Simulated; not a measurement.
**Single-point calculation, with input and output: Ba$_{2}$IrO$_{4}$**

The run: single-point calculation of Ba$_{2}$IrO$_{4}$ (I4/mmm, 7 atoms in the cell). Method and program: DFT PBEsol, scalar-relativistic, plane waves, PAW, no spin polarisation.

The structure derives from a Materials Project entry. It belongs to a series of runs on one base structure; here: the database's cell and atoms. Figures and captions count atoms from 1; the log counts them from 0 in places.

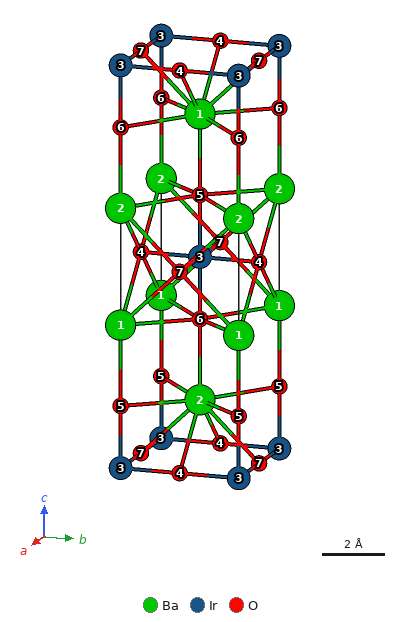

**Figure 1.** The structure as given in the input (ball-and-stick view of the cell 2 times as large as that of the calculation, set on its symmetry axes, seen slightly off an axis; atoms are numbered from 1 in the order of the input).

Input:
```yaml
crystal:
  lattice:
    - [-2.01653965, 2.01653965, 6.71838265]
    - [2.01653965, -2.01653965, 6.71838265]
    - [2.01653965, 2.01653965, -6.71838265]
  atoms:
    - { symbol: Ba, position: [0.35490688, 0.35490688, 0.0] }
    - { symbol: Ba, position: [0.64509312, 0.64509312, 0.0] }
    - { symbol: Ir, position: [0.0, 0.0, 0.0] }
    - { symbol: O, position: [0.5, 0.0, 0.5] }
    - { symbol: O, position: [0.15420584, 0.15420584, 0.0] }
    - { symbol: O, position: [0.84579416, 0.84579416, 0.0] }
    - { symbol: O, position: [0.0, 0.5, 0.5] }
basis:
  ecutwfc: 420
kpoints:
  mp_grid: { grid: [12, 12, 12] }
hamiltonian:
  xc: pbesol
scf:
  occupations: { method: gaussian, width: 0.1 }
output:
  forces: true
  stress: true
  eigenvalues: true
  populations: true
```

Hardware: 2 threads of AMD EPYC (Zen 3), 32 GiB of memory available, shared host.

Command:
```bash
dft run input.yaml --threads 2 --pin off --max-ram 5120MiB --backend cpu --events-out ev --progress --plain --runs-dir out
```

Output:
```
basis.fft_grid_basis auto: the FFT boxes are laid along the combinations [[1, 0, 1], [0, 1, 1], [0, 0, 1]] of the cell's own vectors, 4.033, 4.033 and 7.299 Å long. The dense box has 27×27×50 points. Along the cell's own vectors, as sized, it would have 50×50×50, 3.43 times as many. Of the 16 symmetry operations that the crystal satisfies within crystal.symmetry.tolerance (time reversal apart; of a slab, those that keep its plane) the dense box along the cell's own vectors carries 16, and the one as laid loses 12 of those. basis.fft_grid_basis: typed keeps the cell's own vectors: state it where this run's energies or levels are differenced outside the engine with another run's, or held beside a run that keeps those vectors.
Engine: dft, x86_64-unknown-linux-gnu
Pseudopotentials: kind: paw
Pseudopotential: Ba, paw, valence charge 10, recommended cutoff 420 eV (normal), Ba.paw
Pseudopotential: Ir, paw, valence charge 17, recommended cutoff 420 eV (normal), Ir.paw
Pseudopotential: O, paw, valence charge 6, recommended cutoff 420 eV (normal), O.paw
Functional definition: PBEsol
  exchange = pbesol_x
  correlation = pbesol_c
Crystal: 7 atoms, lattice volume = 109.279 Å³
Basis set: ecut = 420 eV, 2163 PW (Γ), FFT grids on a1+a3, a2+a3, a3, exchange–correlation on 54×54×100 points (8 copies of the dense FFT grid, shifted against one another)
Bands: 38, of which v1, the nominal top of the filled ones, is band 31 counted from 1 (30 counted from 0)
Symmetry: 16 space group operations
Space group: I4/mmm (ITA 139), of the structure as read, at distance tolerance 4.8e-5 Å
k-points: 163 of 1728
Non-local potential: Ba, projectors of the file, l = 0: 3, l = 1: 2, l = 2: 2, l = 3: 2
Non-local potential: Ir, projectors of the file, l = 0: 3, l = 1: 2, l = 2: 2, l = 3: 1
Non-local potential: O, projectors of the file, l = 0: 2, l = 1: 2, l = 2: 1
PAW form: soft (Blöchl's): semilocal exchange-correlation on the pseudo side does not see the compensation charge
PAW frozen core: Ba, regenerated for the run's functional, and the local potential with it (the file was generated under x = pbe(κ = 0.804, μ = 0.2195149727645171), c = pbe(β = 0.06672455060314922))
PAW frozen core: Ir, regenerated for the run's functional, and the local potential with it (the file was generated under x = pbe(κ = 0.804, μ = 0.2195149727645171), c = pbe(β = 0.06672455060314922))
PAW frozen core: O, regenerated for the run's functional, and the local potential with it (the file was generated under x = pbe(κ = 0.804, μ = 0.2195149727645171), c = pbe(β = 0.06672455060314922))
PAW one-centre angular grid: Ba, 194 points (default); XC on 64 Gauss nodes
PAW one-centre angular grid: Ir, 590 points (default); XC on 64 Gauss nodes
PAW one-centre angular grid: O, 110 points (default); XC on 64 Gauss nodes
Initial density: superposition of atomic densities (neutral atoms: chi_scale 0, normalization atom), corrected by the library's trained network
Initial wavefunctions: pseudopotential atomic-orbital guess
Functional: x = pbesol(κ = 0.804, μ = 0.12345679012345678), c = pbesol(β = 0.046)
SCF iter   1: F=—  HF=-25771.370237 eV  |F-HF|=—  |Δ(HF+E_count)|=         —  Δρ=1.64e-2  dr2=2.48e-1  ethr=1.77e-3  ⟨swp⟩=7.8  Hψ=27681  notcnv=0  defer=2
preconditioner: auto → LDOS  [metal: Δε(μ)=0.006 eV  Ē_g=11.783 eV  σ=0.100 eV  W_gap=0.03  n_scr=32 (ndim 8)  ℏωp=24.9 eV  f_vac=0.018  D(μ)=3.90/eV (n_scr^D=32)  β→1.0]
SCF iter   2: F=—  HF=-25771.337689 eV  |F-HF|=—  |Δ(HF+E_count)|=   3.25e-2  Δρ=1.20e-2  dr2=1.10e-1  ethr=4.07e-4  ⟨swp⟩=2.3  Hψ=12693  notcnv=0  defer=353
SCF iter   3: F=—  HF=-25771.312448 eV  |F-HF|=—  |Δ(HF+E_count)|=   2.52e-2  Δρ=2.91e-3  dr2=9.89e-3  ethr=1.81e-4  ⟨swp⟩=2.0  Hψ=11301  notcnv=0  defer=353
SCF iter   4: F=—  HF=-25771.311204 eV  |F-HF|=—  |Δ(HF+E_count)|=   1.24e-3  Δρ=1.65e-3  dr2=3.79e-3  ethr=1.62e-5  ⟨swp⟩=2.2  Hψ=8257  notcnv=0  defer=353
SCF iter   5: F=—  HF=-25771.310580 eV  |F-HF|=—  |Δ(HF+E_count)|=   6.23e-4  Δρ=7.04e-4  dr2=8.02e-4  ethr=6.21e-6  ⟨swp⟩=2.3  Hψ=9297  notcnv=0  defer=353
SCF iter   6: F=—  HF=-25771.310396 eV  |F-HF|=—  |Δ(HF+E_count)|=   1.85e-4  Δρ=1.77e-4  dr2=5.26e-5  ethr=1.31e-6  ⟨swp⟩=2.0  Hψ=10145  notcnv=0  defer=353
SCF iter   7: F=—  HF=-25771.310303 eV  |F-HF|=—  |Δ(HF+E_count)|=   9.24e-5  Δρ=6.07e-5  dr2=5.03e-6  ethr=8.62e-8  ⟨swp⟩=2.3  Hψ=9998  notcnv=0  defer=353
SCF iter   8: F=—  HF=-25771.310302 eV  |F-HF|=—  |Δ(HF+E_count)|=   7.87e-7  Δρ=1.34e-5  dr2=3.09e-7  ethr=8.24e-9  ⟨swp⟩=2.1  Hψ=9579  notcnv=0  defer=353
SCF iter   9: F=-25771.310302 eV  HF=-25771.310302 eV  |F-HF|=1.72e-9  |Δ(HF+E_count)|=   6.06e-8  Δρ=3.18e-6  dr2=5.65e-9  ethr=1.64e-10  ⟨swp⟩=10.8  Hψ=28444  notcnv=0
SCF 1 converged in 9 iterations: F = -25771.310302 eV  dr2 = 5.65e-9
  greatest PAW one-centre occupation: 1.000 electrons in one spin orbital (limit 2), on the Ir atom at site 2 (counted from 0), in its partial waves of l = 0
```

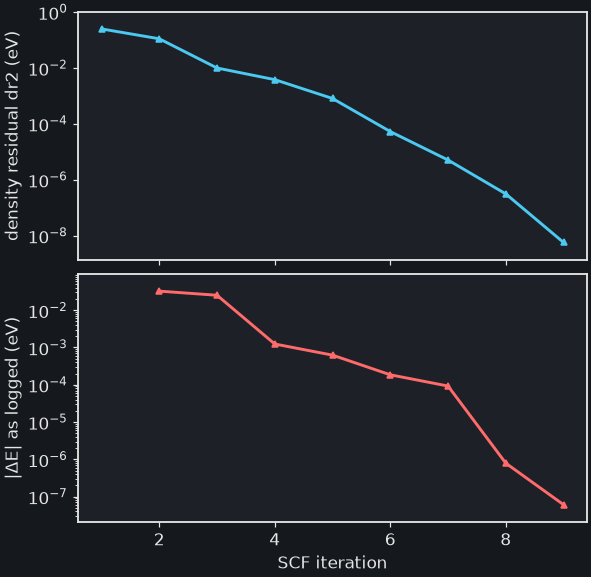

**Figure 2.** Convergence of the self-consistent field: density residual dr2 and size of the energy change against the SCF iteration. The residual falls at every step.

```
SCF converged after 9 iterations
Free energy (F): -25771.310302 eV
Harris-Foulkes:  -25771.310302 eV  (|F-HF|=1.72e-9)
Internal energy: -25771.289812 eV  (E = F + TS)
E sigma→0 (E₀):  -25771.300057 eV
Entropy (-TS):   -0.020491 eV (-2.927 meV/atom)
Fermi energy:    11.748532 eV
--- Per-component energies (eV) ---
  E_band       = -265.798378
  E_kinetic    = 1656.415442
  E_local      = -4624.545105  (includes V_loc(G=0)·N_el)
  E_nonlocal   = 386.095856
  E_hartree    = 1855.204020
  E_xc         = -892.046763
  E_vxc        = -945.486899  (∫ρ·V_xc dr)
  E_paw        = -19977.263084  (= ΣΔE_a)
  E_vpaw       = -448.694813  (= ΣTr[D̂ρ^β])
  E_aug_tail   = 0.009792  (compensation charges beyond the density's cutoff)
  E_ewald      = -4175.869273
  E_core_change = 0.709303  (= ΣΔE_core)
  E_smearing   = -0.020491  (= −TS)
  E_closure    = 0.000000  (closes the sum)
  Σ components = -25771.310302   (vs F -25771.310302, Δ=0.00e0)
--- Forces (eV/Å), atoms counted from 1 ---
  atom   1  Ba    -0.00000000     0.00000000     0.15482919
  atom   2  Ba     0.00000000     0.00000000    -0.15482919
  atom   3  Ir     0.00000000     0.00000000    -0.00000000
  atom   4  O     -0.00000000    -0.00000000     0.00000000
  atom   5  O      0.00000000     0.00000000    -0.15228480
  atom   6  O     -0.00000000    -0.00000000     0.15228480
  atom   7  O      0.00000000     0.00000000     0.00000000
  max |Σ_I F_I| component: 8.33e-17 eV/Å
--- Stress (GPa, compression-positive) ---
       -5.249228      -0.000000       0.000000
       -0.000000      -5.249228       0.000000
        0.000000       0.000000      -5.677189
  P = ⅓ Tr σ = -5.3919 GPa (-53.919 kbar)
--- Band table (eV; the first three rows and the last of 163) ---
  k-point 0: bands = ["-81.5889", "-38.4811", "-38.4811", "-38.2801", "-14.8690", "-14.6517", "-7.7099", "-6.9746", "-5.5273", "-5.2645", "-0.1784", "0.0710", "0.0710", "0.2198", "0.2198", "0.3628", "6.6280", "6.6280", "6.6416", "7.4061", "7.9446", "7.9446", "7.9998", "8.5804", "8.5804", "8.6042", "9.5515", "9.7580", "9.7580", "10.8815", "10.8815", "11.3480", "13.1087", "14.4198", "14.9458", "15.3359", "16.0495", "17.1209"]
  k-point 1: bands = ["-81.5889", "-38.4816", "-38.4816", "-38.2801", "-14.8525", "-14.6470", "-7.6546", "-6.9580", "-5.5572", "-5.2942", "-0.2133", "0.0081", "0.1412", "0.2073", "0.2904", "0.3603", "6.3276", "6.3655", "6.6032", "7.0749", "7.4725", "7.7660", "8.0822", "8.4747", "8.5468", "9.4425", "9.4731", "9.6548", "9.6876", "10.8335", "10.8732", "11.9588", "13.3524", "14.5875", "15.2975", "15.5816", "16.2339", "17.1482"]
  k-point 2: bands = ["-81.5889", "-38.4827", "-38.4827", "-38.2799", "-14.8081", "-14.6347", "-7.4982", "-6.9113", "-5.6189", "-5.3535", "-0.2897", "-0.1576", "0.1734", "0.2365", "0.3770", "0.3932", "5.6444", "5.6695", "6.3622", "6.5712", "7.0807", "7.1153", "8.2252", "8.4786", "9.0093", "9.0784", "9.6384", "9.7877", "10.2849", "10.8658", "10.9442", "13.2141", "13.8506", "14.9853", "16.0110", "16.2662", "16.6979", "17.2792"]
  k-point 162: bands = ["-81.5889", "-38.4811", "-38.4811", "-38.2801", "-14.7917", "-14.7327", "-7.7247", "-6.9746", "-5.5304", "-5.2018", "-0.3228", "-0.0363", "-0.0363", "0.3431", "0.3431", "0.4514", "6.4022", "6.6195", "6.6195", "7.8415", "7.8415", "7.9211", "8.0264", "8.4854", "8.4854", "8.6050", "9.0835", "9.8546", "9.8546", "11.0728", "11.0728", "11.3478", "13.2131", "13.7250", "15.6057", "15.7903", "16.4343", "17.2682"]
--- Löwdin populations: 7 sites ---
  site symbol       q [e]
     0     Ba      8.2726
     1     Ba      8.2726
     2     Ir     15.6666
     3      O      6.8945
     4      O      7.0899
     5      O      7.0899
     6      O      6.8945
  spilling = 0.013431 (of n_electrons = 61.000000)
```

File populations.tsv:
```
# site	symbol	l	j	q
# orbitals = lowdin
# n_electrons = 61.000000
# spilling = 0.013431
0	Ba	0_5S	-	1.940595
0	Ba	0_6S	-	0.381609
0	Ba	1_5P	-	5.950401
1	Ba	0_5S	-	1.940595
1	Ba	0_6S	-	0.381609
1	Ba	1_5P	-	5.950401
2	Ir	0_5S	-	1.983249
2	Ir	0_6S	-	0.546143
2	Ir	1_5P	-	5.991236
2	Ir	2_5D	-	7.145926
3	O	0_2S	-	1.800150
3	O	1_2P	-	5.094386
4	O	0_2S	-	1.871431
4	O	1_2P	-	5.218498
5	O	0_2S	-	1.871431
5	O	1_2P	-	5.218498
6	O	0_2S	-	1.800150
6	O	1_2P	-	5.094386
```

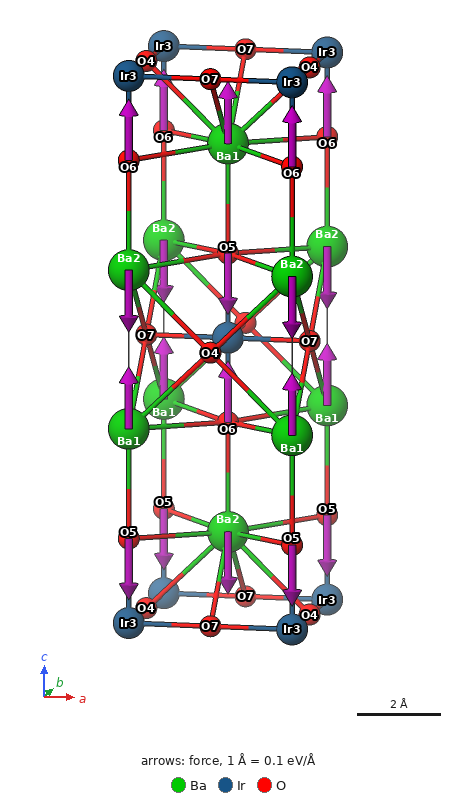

**Figure 3.** Forces on the atoms as pink arrows (ball-and-stick view of the cell 2 times as large as that of the calculation, set on its symmetry axes, seen slightly off an axis; atoms are numbered from 1 in the order of the input). The largest act on Ba1, Ba2 (0.15 eV/Å); O5, O6 (0.15 eV/Å). The geometry is not a stationary point of this energy.

Key numbers:

- outcome: converged
- space group (tolerance 0.01 Å): I4/mmm (139)
- electrons treated: 61
- free energy: −25771.3103 eV
- Fermi energy: 11.749 eV
- gap on the k-point mesh: none (metallic)
- pressure: −5.39 GPa
- largest force (length of the vector): 0.155 eV/Å
- wall time: 25 s (CPU time 48 s)
- peak memory: 0.78 GiB

Notes:

Spin–orbit coupling is left out, which matters for Ir. The cell holds an odd number of electrons but the run has no spin polarisation, so it comes out as a metal. The cell is under a tension of 5.4 GPa at this level, so it is not at its equilibrium volume.
